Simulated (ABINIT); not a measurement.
# Positron calculation of CsSnI3 (part 1 of 2)

- system: CsSnI3 (Pm-3m, 5 atoms in the cell)
- method: Kohn-Sham DFT of a periodic cell, PBEsol, JTH PAW PBE v2.0, no spin polarisation (ABINIT 10.8.3)

The structure derives from an entry of the Crystallography Open Database.

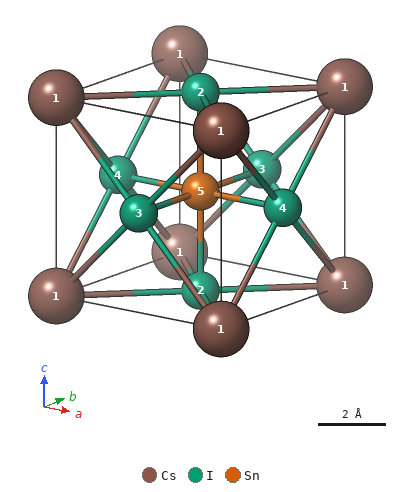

Fig. 1: The structure (ball-and-stick view of the cell of the calculation, seen at an oblique angle; atoms are numbered from 1 in the order of the input). An atom can appear more than once, as a periodic image.

### The input
```
# Datasets
ndtset 2

# Pseudopotentials
pp_dirpath "./"
pseudos "Cs.GGA_PBE-JTH.xml, I.GGA_PBE-JTH.xml, Sn.GGA_PBE-JTH.xml"

# Structure
acell 6.2057 6.2057 6.2057 Angstrom
rprim
     1.0000000000     0.0000000000     0.0000000000
     0.0000000000     1.0000000000     0.0000000000
     0.0000000000     0.0000000000     1.0000000000
ntypat 3
znucl 55 53 50
natom 5
typat 1 2 2 2 3
xred
            0.0            0.0            0.0
            1/2            1/2            0.0
            1/2            0.0            1/2
            0.0            1/2            1/2
            1/2            1/2            1/2

# Plane-wave basis
ecut 16.0
pawecutdg 32.0

# Exchange and correlation
ixc -116133

# SCF cycle
nstep 80

# Output
iomode 3
prteig 0
prtebands 0
prtwf 0

# Dataset 1: electrons
kptopt1 1
ngkpt1 4 4 4
nshiftk1 1
shiftk1 0.0 0.0 0.0
nband1 27
occopt1 3
tsmear1 0.00183747
tolvrs1 1.0e-10
prtden1 1

# Dataset 2: positron in the electrons' density
positron2 1
ixcpositron2 1
getden2 1
kptopt2 0
nkpt2 1
kpt2 0.0 0.0 0.0
nband2 1
occopt2 2
occ2 1.0
posocc2 1.0
toldfe2 1.0e-7
nline2 10
nnsclo2 2
optforces2 0
optstress2 0
prtden2 0
```

Machine: 1 thread of AMD EPYC (Zen 3), 192 GiB of memory available, shared host.

Launched with:
```bash
abinit run.abi > log 2>&1
```

### Log
```
.Version 10.8.3 of ABINIT
 DATASET    1 : space group Pm -3 m (#221); Bravais cP (primitive cubic)
================================================================================
 Values of the parameters that define the memory need for DATASET  1.
     intxc =       0    ionmov =       0      iscf =      17    lmnmax =      18
     lnmax =       6     mgfft =      45  mpssoang =       3    mqgrid =    3001
     natom =       5  nloc_mem =       2    nspden =       1   nspinor =       1
    nsppol =       1      nsym =      48    n1xccc =       1    ntypat =       3
    occopt =       3   xclevel =       2
       mpw =        4956          nfft =       91125          nkpt =          10
 PAW method is used; the additional fine FFT grid is defined by:
   mgfftf=        60    nfftf =    216000
================================================================================
================================================================================

 DATASET    2 : space group Pm -3 m (#221); Bravais cP (primitive cubic)
================================================================================
 Values of the parameters that define the memory need for DATASET  2.
     intxc =       0    ionmov =       0      iscf =      17    lmnmax =      18
     lnmax =       6     mgfft =      45  mpssoang =       3    mqgrid =    3001
     natom =       5  nloc_mem =       2    nspden =       1   nspinor =       1
    nsppol =       1      nsym =      48    n1xccc =       1    ntypat =       3
    occopt =       2   xclevel =       2
       mpw =        2473          nfft =       91125          nkpt =           1
 PAW method is used; the additional fine FFT grid is defined by:
   mgfftf=        60    nfftf =    216000
================================================================================
================================================================================

--------------------------------------------------------------------------------
------------- Echo of variables that govern the present computation ------------
--------------------------------------------------------------------------------
 -outvars: echo values of preprocessed input variables --------
            acell      1.1727073420E+01  1.1727073420E+01  1.1727073420E+01 Bohr
              amu      1.32905430E+02  1.26904470E+02  1.18710000E+02
             ecut      1.60000000E+01 Hartree
           getden1          0
           getden2          1
              ixc     -116133
           jdtset        1    2
           kptopt1          1
           kptopt2          0
         kptrlatt        4    0    0      0    4    0      0    0    4
          kptrlen1     4.69082937E+01
          kptrlen2     3.00000000E+01
            natom           5
            nband1         27
            nband2          1
           ndtset           2
            ngfft          45      45      45
          ngfftdg          60      60      60
             nkpt1         10
             nkpt2          1
            nline1          4
            nline2         10
           nnsclo1          0
           nnsclo2          2
            nstep          80
             nsym          48
           ntypat           3
           occopt1          3
           occopt2          2
        optforces1          2
        optforces2          0
        optstress1          1
        optstress2          0
        pawecutdg      3.20000000E+01 Hartree
         positron1          0
         positron2          1
           prtden1          1
           prtden2          0
        prtebands           0
           prteig           0
            prtwf           0
           shiftk1     0.00000000E+00  0.00000000E+00  0.00000000E+00
           shiftk2     5.00000000E-01  5.00000000E-01  5.00000000E-01
          spgroup         221
           toldfe1     0.00000000E+00 Hartree
           toldfe2     1.00000000E-07 Hartree
           tolvrs1     1.00000000E-10
           tolvrs2     0.00000000E+00
           tsmear1     1.83747000E-03 Hartree
           tsmear2     1.00000000E-02 Hartree
            typat      1  2  2  2  3
           useylm           1
           xangst      0.0000000000E+00  0.0000000000E+00  0.0000000000E+00
                       3.1028500000E+00  3.1028500000E+00  0.0000000000E+00
                       3.1028500000E+00  0.0000000000E+00  3.1028500000E+00
                       0.0000000000E+00  3.1028500000E+00  3.1028500000E+00
                       3.1028500000E+00  3.1028500000E+00  3.1028500000E+00
            xcart      0.0000000000E+00  0.0000000000E+00  0.0000000000E+00
                       5.8635367098E+00  5.8635367098E+00  0.0000000000E+00
                       5.8635367098E+00  0.0000000000E+00  5.8635367098E+00
                       0.0000000000E+00  5.8635367098E+00  5.8635367098E+00
                       5.8635367098E+00  5.8635367098E+00  5.8635367098E+00
             xred      0.0000000000E+00  0.0000000000E+00  0.0000000000E+00
                       5.0000000000E-01  5.0000000000E-01  0.0000000000E+00
                       5.0000000000E-01  0.0000000000E+00  5.0000000000E-01
                       0.0000000000E+00  5.0000000000E-01  5.0000000000E-01
                       5.0000000000E-01  5.0000000000E-01  5.0000000000E-01
            znucl       55.00000   53.00000   50.00000

================================================================================

 chkinp: Checking input parameters for consistency, jdtset=   1.

 chkinp: Checking input parameters for consistency, jdtset=   2.

================================================================================
== DATASET  1 ==================================================================

--- !DatasetInfo
iteration_state: {dtset: 1, }
dimensions: {natom: 5, nkpt: 10, mband: 27, nsppol: 1, nspinor: 1, nspden: 1, mpw: 4956, }
cutoff_energies: {ecut:  16.0, pawecutdg:  32.0, }
electrons: {nelect:   4.40000000E+01, charge:   0.00000000E+00, occopt:   3.00000000E+00, tsmear:   1.83747000E-03, }
meta: {optdriver: 0, ionmov: 0, optcell: 0, iscf: 17, paral_kgb: 0, }
...

 Real(R)+Recip(G) space primitive vectors, cartesian coordinates (Bohr,Bohr^-1):
 R(1)= 11.7270734  0.0000000  0.0000000  G(1)=  0.0852728  0.0000000  0.0000000
 R(2)=  0.0000000 11.7270734  0.0000000  G(2)=  0.0000000  0.0852728  0.0000000
 R(3)=  0.0000000  0.0000000 11.7270734  G(3)=  0.0000000  0.0000000  0.0852728
 Unit cell volume ucvol=  1.6127570E+03 bohr^3
 Angles (23,13,12)=  9.00000000E+01  9.00000000E+01  9.00000000E+01 degrees

 Coarse grid specifications (used for wave-functions):

 getcut: wavevector=  0.0000  0.0000  0.0000  ngfft=  45  45  45
         ecut(hartree)=     16.000   => boxcut(ratio)=   2.08371

 Fine grid specifications (used for densities):

 getcut: wavevector=  0.0000  0.0000  0.0000  ngfft=  60  60  60
         ecut(hartree)=     32.000   => boxcut(ratio)=   2.00919

--- Pseudopotential description ------------------------------------------------
- pspini: atom type   1  psp file is ./Cs.GGA_PBE-JTH.xml
 Pseudopotential format is: paw10
 basis_size (lnmax)=  6 (lmn_size= 18), orbitals=   0   0   1   1   2   2
 Spheres core radius: rc_sph= 2.20660278
 Shapefunction is SIN type: shapef(r)=[sin(pi*r/rshp)/(pi*r/rshp)]**2
 Radius for shape functions =  2.00394208
 Compensation charge density is not taken into account in XC energy/potential

- pspini: atom type   2  psp file is ./I.GGA_PBE-JTH.xml
 Pseudopotential format is: paw10
 basis_size (lnmax)=  4 (lmn_size=  8), orbitals=   0   0   1   1
 Spheres core radius: rc_sph= 2.30022271
 Shapefunction is SIN type: shapef(r)=[sin(pi*r/rshp)/(pi*r/rshp)]**2
 Radius for shape functions =  2.10879093
 Compensation charge density is not taken into account in XC energy/potential

- pspini: atom type   3  psp file is ./Sn.GGA_PBE-JTH.xml
 Pseudopotential format is: paw10
 basis_size (lnmax)=  6 (lmn_size= 18), orbitals=   0   0   1   1   2   2
 Spheres core radius: rc_sph= 2.51086398
 Shapefunction is BESSEL type: shapef(r,l)=aa(1,l)*jl(q(1,l)*r)+aa(2,l)*jl(q(2,l)*r)
 Radius for shape functions =  1.40702157
 Compensation charge density is not taken into account in XC energy/potential

   1.44262594E+04                                ecore*ucvol(ha*bohr**3)
--------------------------------------------------------------------------------

================================================================================

--- !BeginCycle
iteration_state: {dtset: 1, }
solver: {iscf: 17, nstep: 80, nline: 4, wfoptalg: 10, }
tolerances: {tolvrs: 1.00E-10, }
...

     iter   Etot(hartree)      deltaE(h)  residm     nres2
 ETOT  1  -125.22603681708    -1.252E+02 9.620E-02 9.105E-01
 ETOT  2  -125.36880719998    -1.428E-01 9.982E-03 1.919E-01
 ETOT  3  -125.36682193551     1.985E-03 2.492E-03 5.375E-02
 ETOT  4  -125.36658583735     2.361E-04 5.260E-04 6.065E-03
 ETOT  5  -125.36663984081    -5.400E-05 2.998E-04 5.744E-04
 ETOT  6  -125.36663853144     1.309E-06 9.316E-05 1.372E-04
 ETOT  7  -125.36663530266     3.229E-06 9.415E-05 1.905E-05
 ETOT  8  -125.36663464325     6.594E-07 2.965E-05 3.808E-06
 ETOT  9  -125.36663448043     1.628E-07 3.043E-05 2.059E-07
 ETOT 10  -125.36663447724     3.191E-09 2.933E-05 3.592E-08
 ETOT 11  -125.36663447622     1.014E-09 2.497E-05 3.054E-09
 ETOT 12  -125.36663447635    -1.293E-10 3.426E-05 3.420E-10
 ETOT 13  -125.36663447637    -2.322E-11 1.206E-05 5.391E-11

 At SCF step   13       nres2   =  5.39E-11 < tolvrs=  1.00E-10 =>converged.

 Cartesian components of stress tensor (hartree/bohr^3)
  sigma(1 1)=  1.64049104E-05  sigma(3 2)=  0.00000000E+00
  sigma(2 2)=  1.64049104E-05  sigma(3 1)=  0.00000000E+00
  sigma(3 3)=  1.64049104E-05  sigma(2 1)=  0.00000000E+00

--- !ResultsGS
iteration_state: {dtset: 1, }
comment   : Summary of ground state results
lattice_vectors:
- [ 11.7270734,   0.0000000,   0.0000000, ]
- [  0.0000000,  11.7270734,   0.0000000, ]
- [  0.0000000,   0.0000000,  11.7270734, ]
lattice_lengths: [  11.72707,   11.72707,   11.72707, ]
lattice_angles: [ 90.000,  90.000,  90.000, ] # degrees, (23, 13, 12)
lattice_volume:   1.6127570E+03
convergence: {deltae: -2.322E-11, res2:  5.391E-11, residm:  1.206E-05, diffor: null, }
etotal    :  -1.25366634E+02
entropy   :   0.00000000E+00
fermie    :  -4.95778656E-02
cartesian_stress_tensor: # hartree/bohr^3
- [  1.64049104E-05,   0.00000000E+00,   0.00000000E+00, ]
- [  0.00000000E+00,   1.64049104E-05,   0.00000000E+00, ]
- [  0.00000000E+00,   0.00000000E+00,   1.64049104E-05, ]
pressure_GPa:  -4.8265E-01
xred      :
- [  0.0000E+00,   0.0000E+00,   0.0000E+00, Cs]
- [  5.0000E-01,   5.0000E-01,   0.0000E+00,  I]
- [  5.0000E-01,   0.0000E+00,   5.0000E-01,  I]
- [  0.0000E+00,   5.0000E-01,   5.0000E-01,  I]
- [  5.0000E-01,   5.0000E-01,   5.0000E-01, Sn]
cartesian_forces: # hartree/bohr
- [ -0.00000000E+00,  -0.00000000E+00,  -0.00000000E+00, ]
- [ -0.00000000E+00,  -0.00000000E+00,  -0.00000000E+00, ]
- [ -0.00000000E+00,  -0.00000000E+00,  -0.00000000E+00, ]
- [ -0.00000000E+00,  -0.00000000E+00,  -0.00000000E+00, ]
- [ -0.00000000E+00,  -0.00000000E+00,  -0.00000000E+00, ]
force_length_stats: {min:   0.00000000E+00, max:   0.00000000E+00, mean:   0.00000000E+00, }
...

 Integrated electronic density in atomic spheres:
 ------------------------------------------------
 Atom  Sphere_radius  Integrated_density
    1        2.20660          5.35667283
    2        2.30022          4.00075774
    3        2.30022          4.00075774
    4        2.30022          4.00075774
    5        2.51086         11.76842327

================================================================================

 ----iterations are completed or convergence reached----

 Mean square residual over all n,k,spin=   11.644E-08; max=  12.057E-06
 reduced coordinates (array xred) for    5 atoms
       0.000000000000      0.000000000000      0.000000000000
       0.500000000000      0.500000000000      0.000000000000
       0.500000000000      0.000000000000      0.500000000000
       0.000000000000      0.500000000000      0.500000000000
       0.500000000000      0.500000000000      0.500000000000
 rms dE/dt=  0.0000E+00; max dE/dt=  0.0000E+00; dE/dt below (all hartree)
    1       0.000000000000      0.000000000000      0.000000000000
    2       0.000000000000      0.000000000000      0.000000000000
    3       0.000000000000      0.000000000000      0.000000000000
    4       0.000000000000      0.000000000000      0.000000000000
    5       0.000000000000      0.000000000000      0.000000000000

 cartesian coordinates (angstrom) at end:
    1      0.00000000000000     0.00000000000000     0.00000000000000
    2      3.10285000000000     3.10285000000000     0.00000000000000
    3      3.10285000000000     0.00000000000000     3.10285000000000
    4      0.00000000000000     3.10285000000000     3.10285000000000
    5      3.10285000000000     3.10285000000000     3.10285000000000

 cartesian forces (hartree/bohr) at end:
    1     -0.00000000000000    -0.00000000000000    -0.00000000000000
    2     -0.00000000000000    -0.00000000000000    -0.00000000000000
    3     -0.00000000000000    -0.00000000000000    -0.00000000000000
    4     -0.00000000000000    -0.00000000000000    -0.00000000000000
    5     -0.00000000000000    -0.00000000000000    -0.00000000000000
 frms,max,avg= 0.0000000E+00 0.0000000E+00   0.000E+00  0.000E+00  0.000E+00 h/b
```
